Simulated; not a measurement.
# Al2Ru: tests of the settings, part 2 of 2

The task, for Al2Ru: test the length of the Broyden history, then see how the mixing preconditioner moves the results.

DFT r2SCAN, scalar-relativistic, plane waves, PAW. Earlier steps stand in the parts before.

## (7) The sweep of the length of the Broyden history side by side

Each run starts from the atoms' densities, without the program's better default start. The mixer is switched to Broyden's for this series.

```
length of the Broyden history  converged  SCF cycles  energy above the lowest (meV/atom)  CPU time
                            2        yes          10                                0.00      12 s
                            3        yes          10                                0.00      12 s
                            5        yes           9                                0.00      12 s
                            8        yes           9                                0.00      12 s
```

CPU times come from a shared host, so they are rough.

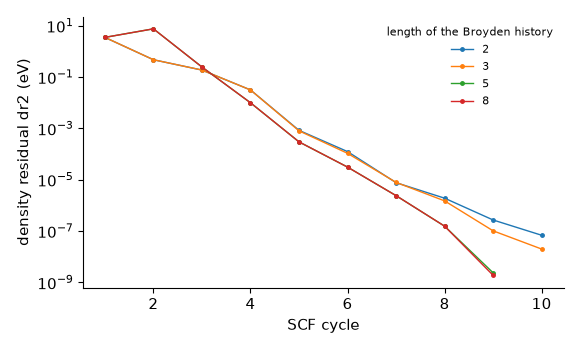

Density residual by cycle (the first 60 at most).

## (8) Mixing preconditioner: none

Input file input.yaml:

```yaml
crystal:
  lattice:
    - [-1.56042162, 1.56042162, 4.22180559]
    - [1.56042162, -1.56042162, 4.22180559]
    - [1.56042162, 1.56042162, -4.22180559]
  atoms:
    - { symbol: Al, position: [0.65920219, 0.65920219, 0.0] }
    - { symbol: Al, position: [0.34079781, 0.34079781, 0.0] }
    - { symbol: Ru, position: [0.0, 0.0, 0.0] }
basis:
  ecutwfc: 500
kpoints:
  mp_grid: { grid: [18, 18, 18] }
hamiltonian:
  xc: r2scan
scf:
  occupations: { method: gaussian, width: 0.1 }
  mixing: { preconditioner: none }
  max_iter: 120
  lower_state_search: "off"
  initial_density: { chi_scale: 0, normalization: atom }
output:
  forces: true
  stress: true
  eigenvalues: true
```

The run is started by

```sh
> dft run input.yaml --threads 1 --pin off --max-ram 2560MiB --backend cpu --events-out ev --progress --plain --runs-dir out
```

What it wrote, cut to the lines that bear on the results:

```text
Warning: RAYON_NUM_THREADS=1 ignored (pool sized by the plan → 1); use --threads N
[...]
Pseudopotentials: kind: paw
Pseudopotential: Al, paw, valence charge 3, recommended cutoff 500 eV (meta_gga), Al.paw
Pseudopotential: Ru, paw, valence charge 16, recommended cutoff 500 eV (meta_gga), Ru.paw
Functional definition: r2SCAN
[...]
Crystal: 3 atoms, lattice volume = 41.119 Å³
Basis set: ecut = 500 eV, 1047 PW (Γ), FFT grids on a1+a3, a2+a3, a3, exchange–correlation on 96×96×144 points (64 copies of the dense FFT grid, shifted against one another)
Bands: 15, of which v1, the nominal top of the filled ones, is band 11 counted from 1 (10 counted from 0)
Symmetry: 16 space group operations
Space group: I4/mmm (ITA 139), of the structure as read, at distance tolerance 3.5e-5 Å
k-points: 480 of 5832
[...]
SCF iter   8: F=-6973.773861 eV  HF=-6973.773861 eV  |F-HF|=3.80e-8  |Δ(HF+E_count)|=   7.40e-7  Δρ=1.18e-5  dr2=6.12e-8  dr2_τ=2.75e-9  ethr=4.55e-10  ⟨swp⟩=3.7  Hψ=33414  notcnv=0
[...]
SCF converged after 8 iterations
Free energy (F): -6973.773861 eV
[...]
E sigma→0 (E₀):  -6973.773613 eV
Entropy (-TS):   -0.000497 eV (-0.166 meV/atom)
Fermi energy:    14.115993 eV
[...]
--- Forces (eV/Å), atoms counted from 1 ---
  atom   1  Al    -0.00000000    -0.00000000    -0.01830971
  atom   2  Al    -0.00000000    -0.00000000     0.01830971
  atom   3  Ru     0.00000000     0.00000000    -0.00000000
[...]
--- Stress (GPa, compression-positive) ---
        0.160708       0.000000       0.000000
        0.000000       0.160708       0.000000
       -0.000000      -0.000000       0.039760
  P = ⅓ Tr σ = 0.1204 GPa (1.204 kbar)
--- Band table (eV; the first three rows and the last of 480) ---
  k-point 0: bands = ["-60.7327", "-29.9697", "-29.9697", "-29.8959", "2.5259", "8.3344", "10.1564", "11.9075", "11.9075", "12.0113", "12.9435", "16.6258", "18.8344", "20.5530", "20.5530"]
[...]
```

Run time: 12 s. Hardware: 1 thread of AMD EPYC 9R45 (Zen 5), shared host; peak memory 0.69 GiB.

This run gives -2324.5912 eV/atom at zero smearing, pressure 0.12 GPa, largest force 0.018 eV/Å and no gap on the mesh.

## (9) Mixing preconditioner: kerker-dos

input.yaml: that of step 8 with these lines changed.

```diff
@@ -17,3 +17,3 @@
   occupations: { method: gaussian, width: 0.1 }
-  mixing: { preconditioner: none }
+  mixing: { preconditioner: kerker_dos }
   max_iter: 120
```

The run is started by

```sh
> dft run input.yaml --threads 1 --pin off --max-ram 2560MiB --backend cpu --events-out ev --progress --plain --runs-dir out
```

What it wrote, cut to the lines that bear on the results:

```text
Warning: RAYON_NUM_THREADS=1 ignored (pool sized by the plan → 1); use --threads N
[...]
[... 4 set-up lines as earlier in the session ...]
[...]
Crystal: 3 atoms, lattice volume = 41.119 Å³
Basis set: ecut = 500 eV, 1047 PW (Γ), FFT grids on a1+a3, a2+a3, a3, exchange–correlation on 96×96×144 points (64 copies of the dense FFT grid, shifted against one another)
Bands: 15, of which v1, the nominal top of the filled ones, is band 11 counted from 1 (10 counted from 0)
[... 2 set-up lines as earlier in the session ...]
k-points: 480 of 5832
[...]
SCF iter  11: F=-6973.773861 eV  HF=-6973.773861 eV  |F-HF|=4.03e-10  |Δ(HF+E_count)|=   2.27e-9  Δρ=1.08e-6  dr2=5.40e-10  dr2_τ=3.69e-11  ethr=7.89e-11  ⟨swp⟩=2.0  Hψ=23920  notcnv=0
[...]
SCF converged after 11 iterations
Free energy (F): -6973.773861 eV
[...]
E sigma→0 (E₀):  -6973.773612 eV
Entropy (-TS):   -0.000497 eV (-0.166 meV/atom)
Fermi energy:    14.115961 eV
[...]
--- Forces (eV/Å), atoms counted from 1 ---
  atom   1  Al     0.00000000    -0.00000000    -0.01840509
  atom   2  Al    -0.00000000    -0.00000000     0.01840509
  atom   3  Ru     0.00000000     0.00000000     0.00000000
[...]
--- Stress (GPa, compression-positive) ---
        0.160203      -0.000000      -0.000000
       -0.000000       0.160203      -0.000000
        0.000000       0.000000       0.041423
  P = ⅓ Tr σ = 0.1206 GPa (1.206 kbar)
--- Band table (eV; the first three rows and the last of 480) ---
  k-point 0: bands = ["-60.7329", "-29.9699", "-29.9699", "-29.8960", "2.5259", "8.3343", "10.1563", "11.9074", "11.9074", "12.0113", "12.9433", "16.6257", "18.8344", "20.5530", "20.5530"]
[...]
```

It took 15 s on 1 thread of AMD EPYC 9R45 (Zen 5), shared host; peak memory 0.69 GiB.

This run gives -2324.5912 eV/atom at zero smearing, pressure 0.12 GPa, largest force 0.018 eV/Å and no gap on the mesh.

## (10) Mixing preconditioner set to ldos

input.yaml: that of step 9 with these lines changed.

```diff
@@ -17,3 +17,3 @@
   occupations: { method: gaussian, width: 0.1 }
-  mixing: { preconditioner: kerker_dos }
+  mixing: { preconditioner: ldos }
   max_iter: 120
```

The run is started by

```sh
> dft run input.yaml --threads 1 --pin off --max-ram 2560MiB --backend cpu --events-out ev --progress --plain --runs-dir out
```

What it wrote, cut to the lines that bear on the results:

```text
Warning: RAYON_NUM_THREADS=1 ignored (pool sized by the plan → 1); use --threads N
[...]
[... 4 set-up lines as earlier in the session ...]
[...]
Crystal: 3 atoms, lattice volume = 41.119 Å³
Basis set: ecut = 500 eV, 1047 PW (Γ), FFT grids on a1+a3, a2+a3, a3, exchange–correlation on 96×96×144 points (64 copies of the dense FFT grid, shifted against one another)
Bands: 15, of which v1, the nominal top of the filled ones, is band 11 counted from 1 (10 counted from 0)
[... 2 set-up lines as earlier in the session ...]
k-points: 480 of 5832
[...]
SCF iter   8: F=-6973.773861 eV  HF=-6973.773861 eV  |F-HF|=1.76e-8  |Δ(HF+E_count)|=   1.84e-7  Δρ=8.55e-6  dr2=2.65e-8  dr2_τ=1.98e-9  ethr=4.55e-10  ⟨swp⟩=5.1  Hψ=34776  notcnv=0
[...]
SCF converged after 8 iterations
Free energy (F): -6973.773861 eV
[...]
E sigma→0 (E₀):  -6973.773613 eV
Entropy (-TS):   -0.000497 eV (-0.166 meV/atom)
Fermi energy:    14.116001 eV
[...]
--- Forces (eV/Å), atoms counted from 1 ---
  atom   1  Al    -0.00000000    -0.00000000    -0.01835801
  atom   2  Al    -0.00000000    -0.00000000     0.01835801
  atom   3  Ru    -0.00000000     0.00000000     0.00000000
[...]
--- Stress (GPa, compression-positive) ---
        0.160525       0.000000       0.000000
        0.000000       0.160525      -0.000000
        0.000000       0.000000       0.040526
  P = ⅓ Tr σ = 0.1205 GPa (1.205 kbar)
--- Band table (eV; the first three rows and the last of 480) ---
  k-point 0: bands = ["-60.7327", "-29.9698", "-29.9698", "-29.8959", "2.5259", "8.3344", "10.1563", "11.9074", "11.9074", "12.0113", "12.9434", "16.6258", "18.8344", "20.5530", "20.5530"]
[...]
```

Wall time 12 s (1 thread of AMD EPYC 9R45 (Zen 5), shared host); peak memory 0.69 GiB.

This run gives -2324.5912 eV/atom at zero smearing, pressure 0.12 GPa, largest force 0.018 eV/Å and no gap on the mesh.

## (11) Mixing preconditioner: local-kerker

input.yaml: that of step 10 with these lines changed.

```diff
@@ -17,3 +17,3 @@
   occupations: { method: gaussian, width: 0.1 }
-  mixing: { preconditioner: ldos }
+  mixing: { preconditioner: local_kerker }
   max_iter: 120
```

The run is started by

```sh
> dft run input.yaml --threads 1 --pin off --max-ram 2560MiB --backend cpu --events-out ev --progress --plain --runs-dir out
```

What it wrote, cut to the lines that bear on the results:

```text
Warning: RAYON_NUM_THREADS=1 ignored (pool sized by the plan → 1); use --threads N
[...]
[... 4 set-up lines as earlier in the session ...]
[...]
Crystal: 3 atoms, lattice volume = 41.119 Å³
Basis set: ecut = 500 eV, 1047 PW (Γ), FFT grids on a1+a3, a2+a3, a3, exchange–correlation on 96×96×144 points (64 copies of the dense FFT grid, shifted against one another)
Bands: 15, of which v1, the nominal top of the filled ones, is band 11 counted from 1 (10 counted from 0)
[... 2 set-up lines as earlier in the session ...]
k-points: 480 of 5832
[...]
SCF iter   7: F=-6973.773861 eV  HF=-6973.773861 eV  |F-HF|=3.31e-9  |Δ(HF+E_count)|=   2.15e-7  Δρ=5.82e-6  dr2=6.48e-9  dr2_τ=1.17e-9  ethr=4.55e-10  ⟨swp⟩=5.3  Hψ=34981  notcnv=0
[...]
SCF converged after 7 iterations
Free energy (F): -6973.773861 eV
[...]
E sigma→0 (E₀):  -6973.773612 eV
Entropy (-TS):   -0.000497 eV (-0.166 meV/atom)
Fermi energy:    14.115959 eV
[...]
--- Forces (eV/Å), atoms counted from 1 ---
  atom   1  Al    -0.00000000    -0.00000000    -0.01840296
  atom   2  Al     0.00000000    -0.00000000     0.01840296
  atom   3  Ru    -0.00000000     0.00000000     0.00000000
[...]
--- Stress (GPa, compression-positive) ---
        0.160427      -0.000000       0.000000
       -0.000000       0.160427       0.000000
       -0.000000      -0.000000       0.041420
  P = ⅓ Tr σ = 0.1208 GPa (1.208 kbar)
--- Band table (eV; the first three rows and the last of 480) ---
  k-point 0: bands = ["-60.7329", "-29.9699", "-29.9699", "-29.8960", "2.5259", "8.3343", "10.1563", "11.9074", "11.9074", "12.0113", "12.9433", "16.6257", "18.8344", "20.5530", "20.5530"]
[...]
```

Wall time 11 s (1 thread of AMD EPYC 9R45 (Zen 5), shared host); peak memory 0.69 GiB.

Result: -2324.5912 eV/atom at zero smearing, pressure 0.12 GPa, largest force 0.018 eV/Å and no gap on the mesh.

## (12) Summary: the mixing preconditioner

Each run starts from the atoms' densities, without the program's better default start.

```
mixing preconditioner  converged  SCF cycles  energy above the lowest (meV/atom)  CPU time
                 none        yes           8                                0.00      12 s
           kerker-dos        yes          11                                0.00      15 s
                 ldos        yes           8                                0.00      12 s
         local-kerker        yes           7                                0.00      11 s
```

Times: CPU seconds on a shared machine, a rough guide.

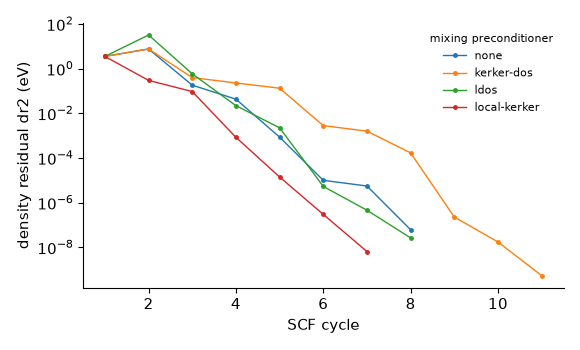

Density residual by cycle (the first 60 at most).

## (13) Summary of results

This closing draws on all 2 parts.

| quantity | value |
| --- | --- |
| fewest cycles, length of the Broyden history | 9 with 5 and 8 |
| fewest cycles, mixing preconditioner | 7 with local-kerker |

**Reading.** Cycles by length of the Broyden history: 9 for 5 and 8, up to 10 for 2 and 3. A difference of one cycle can be an accident of the threshold. The converged energies agree, as they must where the state is the same. For the mixing preconditioner, the fewest cycles, 7, come with local-kerker; the most, 11, with kerker-dos. All converged runs end on the same energy: here the setting changes the path, not the answer.
